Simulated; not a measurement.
# BBrH4OSi: a short trajectory

Aim: follow BBrH4OSi for 20 steps with a Langevin thermostat (500 K) and see how far bonds stretch and how energy moves between motion and potential.

The runs use an electronic-structure code, Gaussian basis; r2SCAN/6-31G*.

## (1) The geometry

The geometry comes from an earlier relaxation with PBE0-D4 in a triple-zeta def2 set; it is a stationary point, not always the lowest conformer.

SMILES `BO[SiH2]Br`, 8 atoms, charge 0, spin multiplicity 1.

Atoms are counted from 1 here; the program's logs count them from 0.

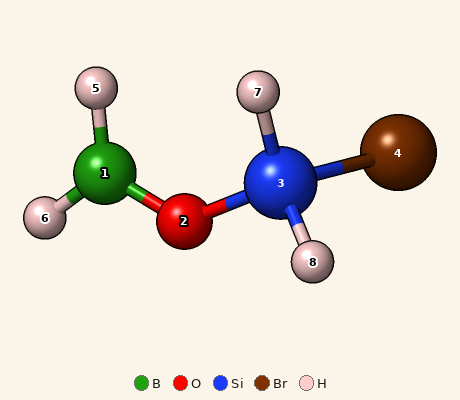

The structure; boron green, oxygen red, silicon blue, bromine brown, hydrogen pink; atoms are numbered from 1 in the order of the file.

Coordinates:

```
B    -0.49903    1.47739   -0.26077
O    -0.74193    0.18448    0.05538
Si    0.29474   -1.06279    0.34083
Br    0.53724   -2.24723   -1.50738
H     0.63453    1.87125   -0.34084
H    -1.43929    2.19449   -0.44403
H     1.62430   -0.54808    0.73429
H    -0.31836   -1.92660    1.36672
```

## (2) Dynamics

in.yaml

```yaml
crystal:
  periodic: [false, false, false]
  atoms:
    - {symbol: B, position_ang: [-0.499027, 1.477386, -0.260772]}
    - {symbol: O, position_ang: [-0.741930, 0.184476, 0.055375]}
    - {symbol: Si, position_ang: [0.294737, -1.062786, 0.340831]}
    - {symbol: Br, position_ang: [0.537237, -2.247235, -1.507378]}
    - {symbol: H, position_ang: [0.634526, 1.871250, -0.340841]}
    - {symbol: H, position_ang: [-1.439288, 2.194494, -0.444029]}
    - {symbol: H, position_ang: [1.624303, -0.548084, 0.734290]}
    - {symbol: H, position_ang: [-0.318360, -1.926601, 1.366725]}
basis:
  gaussian: {orbitals: "6-31G*"}
hamiltonian: {xc: {name: r2SCAN}}
md: {timestep: 1 fs, n_steps: 20, ensemble: nvt_langevin, temperature: 500, initial_velocities: maxwell_boltzmann, friction: 0.01, seed: 795}
```

The run is started by

```
$ dft run in.yaml --threads 4 --pin off --events-out ev --progress --plain --max-ram 10444MiB
```

Log:

```text
Functional definition: r2SCAN
  name "r2SCAN"
  cite "Furness, Kaplan, Ning, Perdew & Sun, J. Phys. Chem. Lett. 11, 8208 (2020) doi:10.1021/acs.jpclett.0c02405"
  cite "Furness, Kaplan, Ning, Perdew & Sun, J. Phys. Chem. Lett. 11, 9248 (2020) doi:10.1021/acs.jpclett.0c03077"
  parent r2scan
  parameter k0 = 0.174
  parameter k1 = 0.065
  parameter a1 = 4.9479
  exchange = r2scan_x(k0 = k0, k1 = k1, a1 = a1)
  correlation = r2scan_c
1016 factors; their error is unknown
mean field evaluation 1: about -80700.3339 eV, gradient 4.5e1 eV
mean field evaluation 2: about -80687.8041 eV, gradient 9.2e1 eV
mean field evaluation 4: about -80703.8210 eV, gradient 2.8e0 eV
mean field evaluation 8: about -80703.8373 eV, gradient 3.1e-2 eV
mean field evaluation 16: about -80703.7718 eV, gradient 5.8e-5 eV
mean field -80703.77175692 eV, -2965.8089090857 hartree, gradient 5.8e-5 eV, S^2 0.000000; 0 other end points of the search recorded, 0 dependent functions left out
the calculation of the forces begins
reference -80703.77176605 eV, -2965.8089094211 hartree; 33, 33 occupied and 59, 59 virtual orbitals, 1016 factors
md step     0: t =     0.00 fs  T =   437.5 K  F+E_penalty+E_count = -80703.77175692 eV  E_kin = 0.452410 eV  (25 SCF iters)
these checks for a lower state are left out or cut short: starts, cluster_reference, orbital_swaps, neighbouring_geometries, increment
1016 factors; their error is unknown
mean field -80703.73880004 eV, -2965.8076979425 hartree, gradient 2.2e-5 eV, S^2 0.000000; 0 other end points of the search recorded, 0 dependent functions left out
the calculation of the forces begins
reference -80703.73880917 eV, -2965.8076982779 hartree; 33, 33 occupied and 59, 59 virtual orbitals, 1016 factors
md step     1: t =     1.00 fs  T =   446.7 K  F+E_penalty+E_count = -80703.73880004 eV  E_kin = 0.461956 eV  (29 SCF iters)
these checks for a lower state are left out or cut short: starts, cluster_reference, orbital_swaps, neighbouring_geometries, increment
1016 factors; their error is unknown
mean field -80703.67496847 eV, -2965.8053521757 hartree, gradient 2.3e-5 eV, S^2 0.000000; 0 other end points of the search recorded, 0 dependent functions left out
the calculation of the forces begins
reference -80703.67497760 eV, -2965.8053525112 hartree; 33, 33 occupied and 59, 59 virtual orbitals, 1016 factors
md step     2: t =     2.00 fs  T =   372.8 K  F+E_penalty+E_count = -80703.67496847 eV  E_kin = 0.385513 eV  (29 SCF iters)
these checks for a lower state are left out or cut short: starts, cluster_reference, orbital_swaps, neighbouring_geometries, increment
1016 factors; their error is unknown
mean field evaluation 32: about -80703.6923 eV, gradient 3.0e-3 eV
mean field -80703.62484315 eV, -2965.8035101042 hartree, gradient 2.3e-5 eV, S^2 0.000000; 0 other end points of the search recorded, 0 dependent functions left out
the calculation of the forces begins
reference -80703.62485229 eV, -2965.8035104399 hartree; 33, 33 occupied and 59, 59 virtual orbitals, 1016 factors
md step     3: t =     3.00 fs  T =   334.8 K  F+E_penalty+E_count = -80703.62484315 eV  E_kin = 0.346234 eV  (29 SCF iters)
these checks for a lower state are left out or cut short: starts, cluster_reference, orbital_swaps, neighbouring_geometries, increment
1016 factors; their error is unknown
mean field -80703.61357755 eV, -2965.8030961009 hartree, gradient 2.3e-5 eV, S^2 0.000000; 0 other end points of the search recorded, 0 dependent functions left out
the calculation of the forces begins
reference -80703.61358668 eV, -2965.8030964365 hartree; 33, 33 occupied and 59, 59 virtual orbitals, 1016 factors
md step     4: t =     4.00 fs  T =   352.4 K  F+E_penalty+E_count = -80703.61357755 eV  E_kin = 0.364442 eV  (29 SCF iters)
these checks for a lower state are left out or cut short: starts, cluster_reference, orbital_swaps, neighbouring_geometries, increment
1016 factors; their error is unknown
mean field -80703.64008246 eV, -2965.8040701383 hartree, gradient 2.3e-5 eV, S^2 0.000000; 0 other end points of the search recorded, 0 dependent functions left out
the calculation of the forces begins
reference -80703.64009159 eV, -2965.8040704738 hartree; 33, 33 occupied and 59, 59 virtual orbitals, 1016 factors
md step     5: t =     5.00 fs  T =   366.3 K  F+E_penalty+E_count = -80703.64008246 eV  E_kin = 0.378827 eV  (29 SCF iters)
these checks for a lower state are left out or cut short: starts, cluster_reference, orbital_swaps, neighbouring_geometries, increment
1016 factors; their error is unknown
mean field -80703.66842344 eV, -2965.8051116504 hartree, gradient 2.3e-5 eV, S^2 0.000000; 0 other end points of the search recorded, 0 dependent functions left out
the calculation of the forces begins
reference -80703.66843257 eV, -2965.8051119858 hartree; 33, 33 occupied and 59, 59 virtual orbitals, 1016 factors
md step     6: t =     6.00 fs  T =   373.2 K  F+E_penalty+E_count = -80703.66842344 eV  E_kin = 0.385867 eV  (29 SCF iters)
these checks for a lower state are left out or cut short: starts, cluster_reference, orbital_swaps, neighbouring_geometries, increment
1016 factors; their error is unknown
mean field evaluation 64: about -80703.6680 eV, gradient 2.3e-5 eV
mean field -80703.66804588 eV, -2965.8050977751 hartree, gradient 2.3e-5 eV, S^2 0.000000; 0 other end points of the search recorded, 0 dependent functions left out
the calculation of the forces begins
reference -80703.66805501 eV, -2965.8050981105 hartree; 33, 33 occupied and 59, 59 virtual orbitals, 1016 factors
md step     7: t =     7.00 fs  T =   352.6 K  F+E_penalty+E_count = -80703.66804588 eV  E_kin = 0.364597 eV  (29 SCF iters)
these checks for a lower state are left out or cut short: starts, cluster_reference, orbital_swaps, neighbouring_geometries, increment
1016 factors; their error is unknown
mean field -80703.63488897 eV, -2965.8038792810 hartree, gradient 2.3e-5 eV, S^2 0.000000; 0 other end points of the search recorded, 0 dependent functions left out
the calculation of the forces begins
reference -80703.63489809 eV, -2965.8038796164 hartree; 33, 33 occupied and 59, 59 virtual orbitals, 1016 factors
md step     8: t =     8.00 fs  T =   310.5 K  F+E_penalty+E_count = -80703.63488897 eV  E_kin = 0.321034 eV  (29 SCF iters)
these checks for a lower state are left out or cut short: starts, cluster_reference, orbital_swaps, neighbouring_geometries, increment
1016 factors; their error is unknown
mean field -80703.58886329 eV, -2965.8021878686 hartree, gradient 2.5e-5 eV, S^2 0.000000; 0 other end points of the search recorded, 0 dependent functions left out
the calculation of the forces begins
reference -80703.58887241 eV, -2965.8021882040 hartree; 33, 33 occupied and 59, 59 virtual orbitals, 1016 factors
md step     9: t =     9.00 fs  T =   239.9 K  F+E_penalty+E_count = -80703.58886329 eV  E_kin = 0.248044 eV  (28 SCF iters)
these checks for a lower state are left out or cut short: starts, cluster_reference, orbital_swaps, neighbouring_geometries, increment
1016 factors; their error is unknown
mean field -80703.56620928 eV, -2965.8013553490 hartree, gradient 2.2e-5 eV, S^2 0.000000; 0 other end points of the search recorded, 0 dependent functions left out
the calculation of the forces begins
reference -80703.56621840 eV, -2965.8013556844 hartree; 33, 33 occupied and 59, 59 virtual orbitals, 1016 factors
md step    10: t =    10.00 fs  T =   237.3 K  F+E_penalty+E_count = -80703.56620928 eV  E_kin = 0.245374 eV  (29 SCF iters)
these checks for a lower state are left out or cut short: starts, cluster_reference, orbital_swaps, neighbouring_geometries, increment
1016 factors; their error is unknown
mean field -80703.58875788 eV, -2965.8021839949 hartree, gradient 2.3e-5 eV, S^2 0.000000; 0 other end points of the search recorded, 0 dependent functions left out
the calculation of the forces begins
reference -80703.58876700 eV, -2965.8021843302 hartree; 33, 33 occupied and 59, 59 virtual orbitals, 1016 factors
md step    11: t =    11.00 fs  T =   288.1 K  F+E_penalty+E_count = -80703.58875788 eV  E_kin = 0.297950 eV  (29 SCF iters)
these checks for a lower state are left out or cut short: starts, cluster_reference, orbital_swaps, neighbouring_geometries, increment
1016 factors; their error is unknown
mean field evaluation 96: about -80703.6342 eV, gradient 1.8e-1 eV
mean field -80703.63424661 eV, -2965.8038556749 hartree, gradient 2.3e-5 eV, S^2 0.000000; 0 other end points of the search recorded, 0 dependent functions left out
the calculation of the forces begins
reference -80703.63425573 eV, -2965.8038560100 hartree; 33, 33 occupied and 59, 59 virtual orbitals, 1016 factors
md step    12: t =    12.00 fs  T =   358.8 K  F+E_penalty+E_count = -80703.63424661 eV  E_kin = 0.371018 eV  (29 SCF iters)
these checks for a lower state are left out or cut short: starts, cluster_reference, orbital_swaps, neighbouring_geometries, increment
1016 factors; their error is unknown
mean field -80703.66453548 eV, -2965.8049687702 hartree, gradient 2.3e-5 eV, S^2 0.000000; 0 other end points of the search recorded, 0 dependent functions left out
the calculation of the forces begins
reference -80703.66454459 eV, -2965.8049691051 hartree; 33, 33 occupied and 59, 59 virtual orbitals, 1016 factors
md step    13: t =    13.00 fs  T =   383.1 K  F+E_penalty+E_count = -80703.66453548 eV  E_kin = 0.396189 eV  (29 SCF iters)
these checks for a lower state are left out or cut short: starts, cluster_reference, orbital_swaps, neighbouring_geometries, increment
1016 factors; their error is unknown
mean field -80703.66468927 eV, -2965.8049744221 hartree, gradient 2.3e-5 eV, S^2 0.000000; 0 other end points of the search recorded, 0 dependent functions left out
the calculation of the forces begins
reference -80703.66469838 eV, -2965.8049747568 hartree; 33, 33 occupied and 59, 59 virtual orbitals, 1016 factors
md step    14: t =    14.00 fs  T =   390.7 K  F+E_penalty+E_count = -80703.66468927 eV  E_kin = 0.404042 eV  (29 SCF iters)
these checks for a lower state are left out or cut short: starts, cluster_reference, orbital_swaps, neighbouring_geometries, increment
1016 factors; their error is unknown
mean field -80703.64851878 eV, -2965.8043801674 hartree, gradient 2.3e-5 eV, S^2 0.000000; 0 other end points of the search recorded, 0 dependent functions left out
the calculation of the forces begins
reference -80703.64852789 eV, -2965.8043805021 hartree; 33, 33 occupied and 59, 59 virtual orbitals, 1016 factors
md step    15: t =    15.00 fs  T =   368.2 K  F+E_penalty+E_count = -80703.64851878 eV  E_kin = 0.380716 eV  (29 SCF iters)
these checks for a lower state are left out or cut short: starts, cluster_reference, orbital_swaps, neighbouring_geometries, increment
1016 factors; their error is unknown
mean field evaluation 128: about -80703.6330 eV, gradient 2.4e-5 eV
mean field -80703.63302799 eV, -2965.8038108914 hartree, gradient 2.4e-5 eV, S^2 0.000000; 0 other end points of the search recorded, 0 dependent functions left out
the calculation of the forces begins
reference -80703.63303711 eV, -2965.8038112265 hartree; 33, 33 occupied and 59, 59 virtual orbitals, 1016 factors
md step    16: t =    16.00 fs  T =   345.5 K  F+E_penalty+E_count = -80703.63302799 eV  E_kin = 0.357242 eV  (29 SCF iters)
these checks for a lower state are left out or cut short: starts, cluster_reference, orbital_swaps, neighbouring_geometries, increment
1016 factors; their error is unknown
mean field -80703.62490077 eV, -2965.8035122217 hartree, gradient 2.4e-5 eV, S^2 0.000000; 0 other end points of the search recorded, 0 dependent functions left out
the calculation of the forces begins
reference -80703.62490990 eV, -2965.8035125573 hartree; 33, 33 occupied and 59, 59 virtual orbitals, 1016 factors
1016 factors; their error is unknown
mean field -80703.62490077 eV, -2965.8035122217 hartree, gradient 2.4e-5 eV, S^2 0.000000; 1 other end points of the search recorded, 0 dependent functions left out
the calculation of the forces begins
reference -80703.62490990 eV, -2965.8035125573 hartree; 33, 33 occupied and 59, 59 virtual orbitals, 1016 factors
md step    17: t =    17.00 fs  T =   334.0 K  F+E_penalty+E_count = -80703.62490077 eV  E_kin = 0.345367 eV  (27 SCF iters)
these checks for a lower state are left out or cut short: starts, cluster_reference, orbital_swaps, neighbouring_geometries, increment
1016 factors; their error is unknown
mean field evaluation 160: about -80703.6107 eV, gradient 2.4e-5 eV
mean field -80703.61072780 eV, -2965.8029913744 hartree, gradient 2.4e-5 eV, S^2 0.000000; 0 other end points of the search recorded, 0 dependent functions left out
the calculation of the forces begins
reference -80703.61073695 eV, -2965.8029917107 hartree; 33, 33 occupied and 59, 59 virtual orbitals, 1016 factors
md step    18: t =    18.00 fs  T =   315.0 K  F+E_penalty+E_count = -80703.61072780 eV  E_kin = 0.325716 eV  (29 SCF iters)
these checks for a lower state are left out or cut short: starts, cluster_reference, orbital_swaps, neighbouring_geometries, increment
1016 factors; their error is unknown
mean field -80703.59140708 eV, -2965.8022813511 hartree, gradient 2.4e-5 eV, S^2 0.000000; 0 other end points of the search recorded, 0 dependent functions left out
the calculation of the forces begins
reference -80703.59141624 eV, -2965.8022816879 hartree; 33, 33 occupied and 59, 59 virtual orbitals, 1016 factors
md step    19: t =    19.00 fs  T =   297.3 K  F+E_penalty+E_count = -80703.59140708 eV  E_kin = 0.307478 eV  (29 SCF iters)
these checks for a lower state are left out or cut short: starts, cluster_reference, orbital_swaps, neighbouring_geometries, increment
1016 factors; their error is unknown
mean field -80703.57772359 eV, -2965.8017784923 hartree, gradient 2.3e-5 eV, S^2 0.000000; 0 other end points of the search recorded, 0 dependent functions left out
the calculation of the forces begins
reference -80703.57773276 eV, -2965.8017788292 hartree; 33, 33 occupied and 59, 59 virtual orbitals, 1016 factors
1016 factors; their error is unknown
mean field evaluation 192: about -80703.5777 eV, gradient 8.7e-5 eV
mean field -80703.57772359 eV, -2965.8017784923 hartree, gradient 2.3e-5 eV, S^2 0.000000; 1 other end points of the search recorded, 0 dependent functions left out
the calculation of the forces begins
reference -80703.57773276 eV, -2965.8017788292 hartree; 33, 33 occupied and 59, 59 virtual orbitals, 1016 factors
md step    20: t =    20.00 fs  T =   274.2 K  F+E_penalty+E_count = -80703.57772359 eV  E_kin = 0.283493 eV  (27 SCF iters)
Total energy: -80703.57773276 eV, -2965.8017788292 hartree
Atom 0 at    -0.569004     1.461966    -0.084128 Å, force    -1.079319     0.691290    -1.185383 eV/Å
Atom 1 at    -0.886282     0.153082     0.077350 Å, force     0.989597    -0.775442     0.574014 eV/Å
Atom 2 at     0.380631    -0.980701     0.270423 Å, force    -1.504058     0.106673    -0.406707 eV/Å
Atom 3 at     0.552040    -2.270566    -1.496067 Å, force     0.078752    -0.062161    -0.442268 eV/Å
Atom 4 at     0.530855     1.800375    -0.419434 Å, force     0.279128     0.047880     0.382300 eV/Å
Atom 5 at    -1.507699     2.252942    -0.140101 Å, force     0.505269    -0.344361     0.354951 eV/Å
Atom 6 at     1.599245    -0.300942     0.549546 Å, force     1.073426     0.633666     0.071175 eV/Å
Atom 7 at     0.060787    -1.903438     1.332561 Å, force    -0.342795    -0.297545     0.651918 eV/Å
Dipole moment:     0.200092     0.029767     0.268682 e Å
```

Wall time 37 s (4 threads of Arm Neoverse V2, shared host).

## (3) The trajectory

Step by step, with energies from the first frame:

```tsv
time (fs)	T (K)	potential (meV)	Si3–H7 (Å)
0.0	438	0.0	1.479
1.0	447	33.0	1.448
2.0	373	96.8	1.424
3.0	335	146.9	1.409
4.0	352	158.2	1.407
5.0	366	131.7	1.421
6.0	373	103.3	1.446
7.0	353	103.7	1.476
8.0	310	136.9	1.507
9.0	240	182.9	1.534
10.0	237	205.5	1.554
11.0	288	183.0	1.562
12.0	359	137.5	1.557
13.0	383	107.2	1.542
14.0	391	107.1	1.518
15.0	368	123.2	1.487
16.0	345	138.7	1.458
17.0	334	146.9	1.435
18.0	315	161.0	1.420
19.0	297	180.3	1.415
20.0	274	194.0	1.423
```

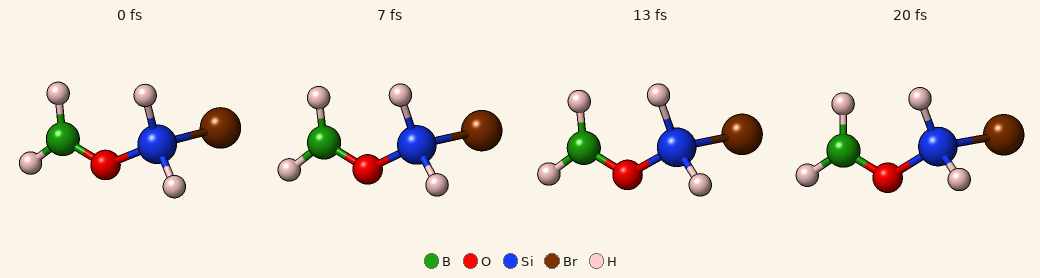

Four frames; sticks are those of the first frame.

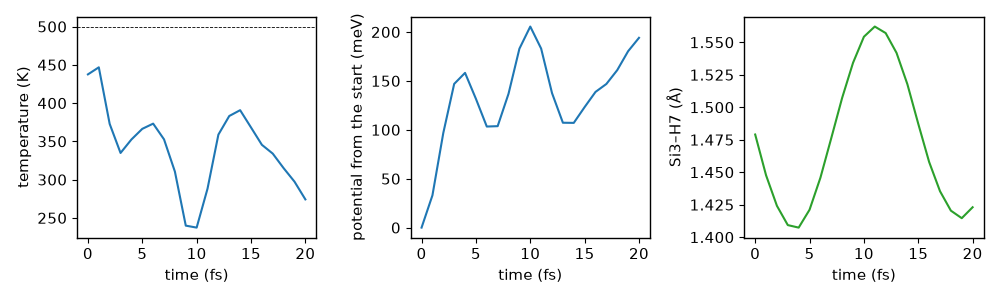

Temperature (the set value dashed), potential energy and the bond that swings most.

Positions (Å) and forces (eV/Å) at 20.0 fs:

```xyz
8

B    -0.569    1.462   -0.084   -1.079    0.691   -1.185
O    -0.886    0.153    0.077    0.990   -0.775    0.574
Si    0.381   -0.981    0.270   -1.504    0.107   -0.407
Br    0.552   -2.271   -1.496    0.079   -0.062   -0.442
H     0.531    1.800   -0.419    0.279    0.048    0.382
H    -1.508    2.253   -0.140    0.505   -0.344    0.355
H     1.599   -0.301    0.550    1.073    0.634    0.071
H     0.061   -1.903    1.333   -0.343   -0.298    0.652
```

## (4) Outcome

```
                         quantity                          value
                           length             20 steps of 1.0 fs
temperature, first and last frame                     438, 274 K
         temperature, second half  mean 327 K, from 237 to 391 K
           swing of the potential                        206 meV
                  range of Si3–H7               1.407 to 1.562 Å
```

In words: From 438 K at the start the temperature swings between 237 and 447 K: with 8 atoms it has no steady value yet; starting near a minimum, about half of the kinetic energy flows into the potential. The first value differs from the one set because the log counts other degrees of freedom than the draw of velocities did. Si3–H7 swings most, by 0.15 Å; no bond breaks. A run of 20 fs gives no averages.
